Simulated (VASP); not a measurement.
**LiO: molecular dynamics**

Wanted: temperature, pressure and structure of LiO along a short trajectory. The start is a cell from a database of measured crystal structures.

Method: PBEsol; plane waves and PAW (O, Li), in VASP 6.6.1.

### Step 1. The starting structure

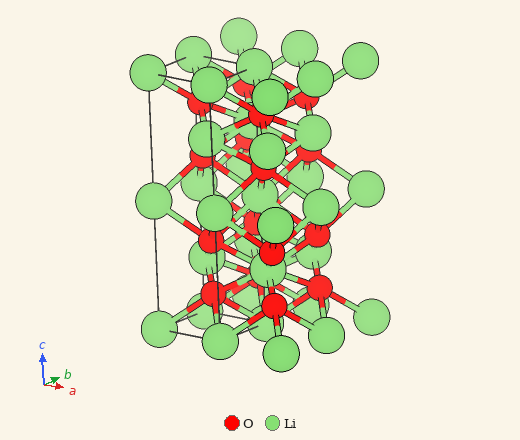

Start, viewed slightly off an axis; oxygen red, lithium green. 2×2×1 cells are drawn. Bonds to atoms that aren't drawn are left out. Some periodic images of atoms are drawn too.

As a file:

```xyz
8
Lattice="3.1640 0.0000 0.0000 -1.5820 2.7401 0.0000 0.0000 0.0000 7.7240" Properties=species:S:1:pos:R:3 pbc="T T T"
O     1.5820    0.9134    1.1285
O     0.0000    1.8267    4.9905
O     1.5820    0.9134    2.7335
O     0.0000    1.8267    6.5955
Li    0.0000    0.0000    3.8620
Li    0.0000    0.0000    0.0000
Li    1.5820    0.9134    5.7930
Li    0.0000    1.8267    1.9310
```

### Step 2. Relax the host

The later steps need the crystal at this functional's own lattice; a raised cutoff keeps the stress reliable while the cell changes.

INCAR reads:

```
SYSTEM = LiO
PREC = Accurate
ENCUT = 520
EDIFF = 1E-06
NELM = 120
ISMEAR = 0
SIGMA = 0.1
LREAL = .FALSE.
ALGO = Normal
GGA = PS
NBANDS = 22
LORBIT = 11
LWAVE = .FALSE.
LCHARG = .FALSE.
KPAR = 4
IBRION = 2
NSW = 40
ISIF = 3
EDIFFG = -0.02
POTIM = 0.4
```

POSCAR reads:

```
LiO
1.0
    3.1640000000      0.0000000000      0.0000000000
   -1.5820000000      2.7401043776      0.0000000000
    0.0000000000      0.0000000000      7.7240000000
O Li
4 4
Direct
    0.6666666667      0.3333333333      0.1461000000
    0.3333333333      0.6666666667      0.6461000000
    0.6666666667      0.3333333333      0.3539000000
    0.3333333333      0.6666666667      0.8539000000
    0.0000000000      0.0000000000      0.5000000000
    0.0000000000      0.0000000000      0.0000000000
    0.6666666667      0.3333333333      0.7500000000
    0.3333333333      0.6666666667      0.2500000000
```

KPOINTS reads:

```
Automatic mesh
0
Gamma
7 7 3
0 0 0
```

PAW data sets: O and Li (PBE family, release 64).

Command:

```
mpirun -np 4 vasp_std
```

What it wrote:

```text
[banner, memory and clock lines left out]
running    4 mpi-ranks, on    1 nodes
 distrk:  each k-point on    1 cores,    4 groups
 distr:  one band on    1 cores,    1 groups

 POSCAR found type information on POSCAR O Li
 POSCAR found :  2 types and       8 ions
|                                                                             |
|               ----> ADVICE to this user running VASP <----                  |
|                                                                             |
|     You enforced a specific xc type in the INCAR file but a different       |
|     [... a line on the potential file left out ...]
|     I HOPE YOU KNOW WHAT YOU ARE DOING!                                     |
|                                                                             |

 LDA part: xc-table for (Slater+PW92), standard interpolation
 POSCAR, INCAR and KPOINTS ok, starting setup
 FFT: planning ... GRIDC
 FFT: planning ... GRID_SOFT
 FFT: planning ... GRID
 WAVECAR not read
 entering main loop
       N       E                     dE             d eps       ncg     rms          rms(c)
DAV:   1     0.122398514870E+03    0.12240E+03   -0.14637E+04   728   0.117E+03
DAV:   2    -0.338418035615E+02   -0.15624E+03   -0.15099E+03   960   0.243E+02
DAV:   3    -0.419903575681E+02   -0.81486E+01   -0.81079E+01   878   0.570E+01
DAV:   4    -0.420435900305E+02   -0.53232E-01   -0.53223E-01   810   0.518E+00
DAV:   5    -0.420439067969E+02   -0.31677E-03   -0.31675E-03   878   0.383E-01    0.104E+01
DAV:   6    -0.403527123911E+02    0.16912E+01   -0.32127E+00   794   0.113E+01    0.490E+00
DAV:   7    -0.401401622676E+02    0.21255E+00   -0.21656E-01   746   0.340E+00    0.216E+00
DAV:   8    -0.401154320624E+02    0.24730E-01   -0.79022E-02   776   0.228E+00    0.216E-01
DAV:   9    -0.401163676903E+02   -0.93563E-03   -0.75897E-03   824   0.598E-01    0.106E-01
DAV:  10    -0.401165569483E+02   -0.18926E-03   -0.84213E-04   746   0.221E-01    0.406E-02
DAV:  11    -0.401165691185E+02   -0.12170E-04   -0.14811E-04   770   0.795E-02    0.751E-03
DAV:  12    -0.401165712351E+02   -0.21165E-05   -0.84528E-06   836   0.184E-02    0.368E-03
DAV:  13    -0.401165717366E+02   -0.50156E-06   -0.80220E-07   484   0.652E-03
   1 F= -.40116572E+02 E0= -.40116572E+02  d E =-.401166E+02
 curvature:   0.00 expect dE= 0.000E+00 dE for cont linesearch  0.000E+00
 trial: gam= 0.00000 g(F)=  0.201E+00 g(S)=  0.119E+00 ort = 0.000E+00 (trialstep = 0.100E+01)
 search vector abs. value=  0.320E+00
 bond charge predicted
       N       E                     dE             d eps       ncg     rms          rms(c)
DAV:   1    -0.401708805992E+02   -0.54309E-01   -0.45157E+01   704   0.483E+01    0.256E+00
DAV:   2    -0.401838648755E+02   -0.12984E-01   -0.10717E+00   770   0.727E+00    0.115E+00
DAV:   3    -0.401765780715E+02    0.72868E-02   -0.11499E-02   804   0.878E-01    0.570E-01
DAV:   4    -0.401748305425E+02    0.17475E-02   -0.45554E-03   764   0.544E-01    0.851E-02
DAV:   5    -0.401747981820E+02    0.32361E-04   -0.56639E-04   812   0.163E-01    0.249E-02
DAV:   6    -0.401747958319E+02    0.23501E-05   -0.13872E-05   794   0.271E-02    0.127E-02
DAV:   7    -0.401747965429E+02   -0.71100E-06   -0.56080E-06   764   0.147E-02
   2 F= -.40174797E+02 E0= -.40174797E+02  d E =-.582248E-01
[...]
3 F= -.40222467E+02 E0= -.40222467E+02  d E =-.105895E+00
[...]
4 F= -.40222468E+02 E0= -.40222468E+02  d E =-.105896E+00
[...]
5 F= -.40227106E+02 E0= -.40227106E+02  d E =-.463769E-02
 trial-energy change:   -0.004638  1 .order   -0.004616   -0.005854   -0.003378
 step:   2.0571(harm=  2.1906)  dis= 0.00438  next Energy=   -40.229206 (dE=-0.674E-02)
 bond charge predicted
       N       E                     dE             d eps       ncg     rms          rms(c)
DAV:   1    -0.402555653889E+02   -0.28459E-01   -0.55471E-01   740   0.576E+00    0.114E+00
DAV:   2    -0.402298827042E+02    0.25683E-01   -0.74552E-02   740   0.186E+00    0.210E-01
DAV:   3    -0.402294946683E+02    0.38804E-03   -0.33118E-03   724   0.386E-01    0.686E-02
DAV:   4    -0.402293966977E+02    0.97971E-04   -0.15562E-04   842   0.947E-02    0.260E-02
DAV:   5    -0.402293928650E+02    0.38327E-05   -0.26675E-05   824   0.336E-02    0.394E-03
DAV:   6    -0.402293925866E+02    0.27838E-06   -0.41831E-07   424   0.541E-03
   6 F= -.40229393E+02 E0= -.40229393E+02  d E =-.692447E-02
 curvature:  -1.12 expect dE=-0.866E-04 dE for cont linesearch -0.187E-04
 trial: gam=-0.04234 g(F)=  0.373E-04 g(S)=  0.401E-04 ort = 0.330E-03 (trialstep = 0.115E+01)
 search vector abs. value=  0.612E-04
 reached required accuracy - stopping structural energy minimisation
```

The job ended after 13 s (4 MPI ranks of AMD EPYC 9R45, shared host; peak memory 0.68 GiB).

The logs omit lines about the potential files and the build; timing stands in the text.

OUTCAR, selected parts (step 2):

```text
ion  position               nearest neighbor table
   1  0.667  0.333  0.146-   3 1.61   8 2.00   8 2.00   8 2.00   6 2.15   6 2.15   6 2.15
   2  0.333  0.667  0.646-   4 1.61   7 2.00   7 2.00   7 2.00   5 2.15   5 2.15   5 2.15
   3  0.667  0.333  0.354-   1 1.61   8 2.00   8 2.00   8 2.00   5 2.15   5 2.15   5 2.15
   4  0.333  0.667  0.854-   2 1.61   7 2.00   7 2.00   7 2.00   6 2.15   6 2.15   6 2.15
   5  0.000  0.000  0.500-   2 2.15   3 2.15   3 2.15   2 2.15   3 2.15   2 2.15   7 2.66   8 2.66
                             7 2.66   8 2.66   8 2.66   7 2.66
   6  0.000  0.000  0.000-   1 2.15   4 2.15   1 2.15   4 2.15   1 2.15   4 2.15   7 2.66   8 2.66
                             7 2.66   8 2.66   8 2.66   7 2.66
   7  0.667  0.333  0.750-   2 2.00   4 2.00   2 2.00   4 2.00   2 2.00   4 2.00   5 2.66   6 2.66
                             5 2.66   6 2.66   5 2.66   6 2.66
   8  0.333  0.667  0.250-   1 2.00   3 2.00   1 2.00   3 2.00   1 2.00   3 2.00   5 2.66   6 2.66
                             5 2.66   6 2.66   5 2.66   6 2.66

  LATTYP: Found a hexagonal cell.
 ALAT       =     3.1640000000
 C/A-ratio  =     2.4412136536

 Subroutine GETGRP returns: Found 24 space group operations
 (whereof 12 operations were pure point group operations)

The static configuration has the point symmetry D_3d.
 The point group associated with its full space group is D_6h.

 Found     16 irreducible k-points:

   k-points           NKPTS =     16   k-points in BZ     NKDIM =     16   number of bands    NBANDS=     22

   dimension x,y,z NGX =    24 NGY =   24 NGZ =   60
   dimension x,y,z NGXF=    48 NGYF=   48 NGZF=  120

   ENCUT  =  520.0 eV  38.22 Ry    6.18 a.u.   5.88  5.88 14.36*2*pi/ulx,y,z

   NELECT =      28.0000    total number of electrons

 k-points in reciprocal lattice and weights: Automatic mesh
   0.00000000  0.00000000  0.00000000       0.007
   0.14285714  0.00000000  0.00000000       0.041
   0.28571429  0.00000000  0.00000000       0.041
   0.42857143  0.00000000  0.00000000       0.041
   0.14285714  0.14285714  0.00000000       0.041
   0.28571429  0.14285714  0.00000000       0.082
   0.42857143  0.14285714  0.00000000       0.041
   0.28571429  0.28571429  0.00000000       0.041
   0.00000000  0.00000000  0.33333333       0.014
[...]
0.42857143  0.14285714  0.33333333       0.082
   0.28571429  0.28571429  0.33333333       0.082

 average (electrostatic) potential at core
       1 -72.8394       2 -72.8394       3 -72.8394       4 -72.8394       5 -25.6294
       6 -25.6294       7 -25.2998       8 -25.2998

 E-fermi :   2.7526

 k-point     1 :       0.0000    0.0000    0.0000
  band No.  band energies     occupation
    ...
     10      -1.0625      2.00000
     11       2.0489      2.00000
     12       2.0489      2.00000
     13       2.3204      2.00000
     14       2.3204      2.00000
     15       4.3986      0.00000
     16       6.6630      0.00000
     17       8.3037      0.00000
     18       8.8656      0.00000
     19      11.1320      0.00000
    ...

 k-point     2 :       0.1429    0.0000    0.0000
  band No.  band energies     occupation
    ...
     10      -1.1442      2.00000
     11       1.5225      2.00000
     12       1.8718      2.00000
     13       1.9125      2.00000
     14       2.3276      2.00000
     15       4.5683      0.00000
     16       6.6425      0.00000
     17       8.7770      0.00000
     18       9.2739      0.00000
     19      11.4852      0.00000
    ...

 k-point     3 :       0.2857    0.0000    0.0000
  band No.  band energies     occupation
    ...
     10      -1.3568      2.00000
     11       0.6215      2.00000
     12       1.0164      2.00000
     13       1.5635      2.00000
     14       2.2679      2.00000
     15       4.9059      0.00000
     16       6.5117      0.00000
     17       9.6425      0.00000
     18      10.1767      0.00000
     19      12.1603      0.00000
    ...

  Total       -0.0037512     -0.0037512     -0.0910365      0.0000000      0.0000000      0.0000000
  in kB       -0.0933639     -0.0933639     -2.2658324      0.0000000      0.0000000      0.0000000
  external PRESSURE =      -0.8175201 kB  Pullay stress =       0.0000000 kB

  energy-cutoff  :      520.00
  volume of cell :       64.37
      direct lattice vectors                 reciprocal lattice vectors
     3.130963314 -0.000000000  0.000000000     0.319390520  0.184400202  0.000000000
    -1.565481657  2.711493769  0.000000000     0.000000000  0.368800405 -0.000000000
    -0.000000000  0.000000000  7.582485002    -0.000000000 -0.000000000  0.131882885

 POSITION                                       TOTAL-FORCE (eV/Angst)
 -----------------------------------------------------------------------------------
      1.56548      0.90383      1.13046         0.000000     -0.000000     -0.015551
     -0.00000      1.80766      4.92170         0.000000     -0.000000     -0.015551
      1.56548      0.90383      2.66079        -0.000000      0.000000      0.015551
     -0.00000      1.80766      6.45203        -0.000000      0.000000      0.015551
     -0.00000      0.00000      3.79124        -0.000000     -0.000000      0.000000
      0.00000      0.00000      0.00000        -0.000000     -0.000000      0.000000
      1.56548      0.90383      5.68686         0.000000     -0.000000     -0.000000
     -0.00000      1.80766      1.89562        -0.000000      0.000000      0.000000
 -----------------------------------------------------------------------------------
    total drift:                               -0.000000      0.000000      0.000000

  FREE ENERGIE OF THE ION-ELECTRON SYSTEM (eV)
  ---------------------------------------------------
  free  energy   TOTEN  =       -40.2293925866 eV

  energy  without entropy=      -40.2293925866  energy(sigma->0) =      -40.22939259

 reached required accuracy - stopping structural energy minimisation

 total charge
# of ion       s       p       d       tot
------------------------------------------
    1        1.567   3.361   0.000   4.929
    2        1.567   3.361   0.000   4.929
    3        1.567   3.361   0.000   4.929
    4        1.567   3.361   0.000   4.929
    5        0.091   0.188   0.000   0.279
    6        0.091   0.188   0.000   0.279
    7        0.117   0.288   0.000   0.405
    8        0.117   0.288   0.000   0.405
--------------------------------------------------
tot          6.684  14.397   0.000  21.081

[... 3 further parts left out ...]
```

CONTCAR:

```
LiO
   1.00000000000000
     3.1309633144857072   -0.0000000000000000    0.0000000000000000
    -1.5654816572428536    2.7114937686869727    0.0000000000000000
    -0.0000000000000000    0.0000000000000000    7.5824850024508308
  O               Li
     4     4
Direct
     0.6666666667000030    0.3333333332999970    0.1490877942499785
     0.3333333332999970    0.6666666667000030    0.6490877942499785
     0.6666666667000030    0.3333333332999970    0.3509122057500215
     0.3333333332999970    0.6666666667000030    0.8509122057500215
     0.0000000000000000    0.0000000000000000    0.5000000000000000
     0.0000000000000000    0.0000000000000000    0.0000000000000000
     0.6666666667000030    0.3333333332999970    0.7500000000000000
     0.3333333332999970    0.6666666667000030    0.2500000000000000
```

The gap is read on the k-mesh alone, so it is an upper bound where the band edges lie off the mesh. The PAW data sets were made with PBE, which is usual practice but a small mismatch for other functionals. The run keeps the 24 symmetry operations of its start, so it cannot find a distortion of lower symmetry.

Relaxation path:

| step | energy less that of the first step (eV) | largest force (eV/Å) | pressure (GPa) | volume (Å³) |
| --- | --- | --- | --- | --- |
| 1 | 0.0000 | 1.1422 | -5.40 | 66.96 |
| 2 | -0.0582 | 1.1177 | 1.66 | 64.79 |
| 3 | -0.1059 | 0.0614 | -1.46 | 65.61 |
| 4 | -0.1059 | 0.0920 | -1.35 | 65.59 |
| 5 | -0.1105 | 0.0575 | -0.79 | 65.04 |
| 6 | -0.1128 | 0.0156 | -0.08 | 64.37 |

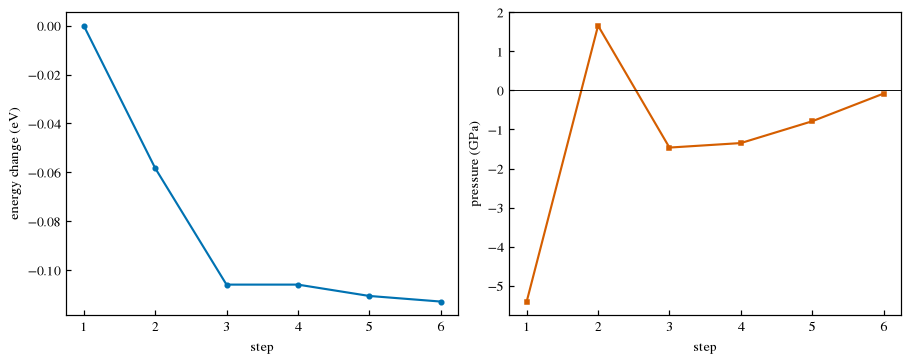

Energy and pressure along the relaxation.

| conventional cell, symmetrised | before | after | change |
| --- | --- | --- | --- |
| a (Å) | 3.164 | 3.131 | -1.0 % |
| b (Å) | 3.164 | 3.131 | -1.0 % |
| c (Å) | 7.724 | 7.582 | -1.8 % |
| volume (Å³/atom) | 8.37 | 8.05 | -3.9 % |

The atoms that moved most (Å, as changes of fractional coordinates times the final cell):

| atom | dx | dy | dz | length |
| --- | --- | --- | --- | --- |
| O2 | 0.000 | 0.000 | 0.023 | 0.023 |
| O4 | 0.000 | 0.000 | -0.023 | 0.023 |
| O1 | 0.000 | 0.000 | 0.023 | 0.023 |
| O3 | 0.000 | 0.000 | -0.023 | 0.023 |

The relaxed structure:

```
O Li
1.0
     3.13096    0.00000    0.00000
    -1.56548    2.71149    0.00000
     0.00000    0.00000    7.58249
O Li
4 4
Direct
  0.66667 0.33333 0.14909
  0.33333 0.66667 0.64909
  0.66667 0.33333 0.35091
  0.33333 0.66667 0.85091
  0.00000 0.00000 0.50000
  0.00000 0.00000 0.00000
  0.66667 0.33333 0.75000
  0.33333 0.66667 0.25000
```

This step gave:

| Quantity | Value |
| --- | --- |
| electronic cycles | 42 |
| electrons | 28 |
| free energy (TOTEN) | -40.23 eV |
| Fermi energy | 2.753 eV |
| metallic | no |
| gap on the k-mesh | 2.071 eV |
| least direct gap on the k-mesh | 2.078 eV |

The run ended after 6 ionic steps, 0.113 eV below its first step, once forces and stress met EDIFFG = -0.02.

[end of part 1 of 3]

[Lines on the potential files, build, host, timing and source positions are cut from VASP's logs without a mark.]

[Logs are printed without paths, hosts, clocks, repeated set-up lines and the standing remarks that a program may print on its own settings, such as how far it seeks lower states.]

[Hosts, paths, dates, database ids (printed as entryN), source tags and the programs' standing remarks are cut or masked in the printed files.]

[Runs that stopped without an error message from VASP are left out.]
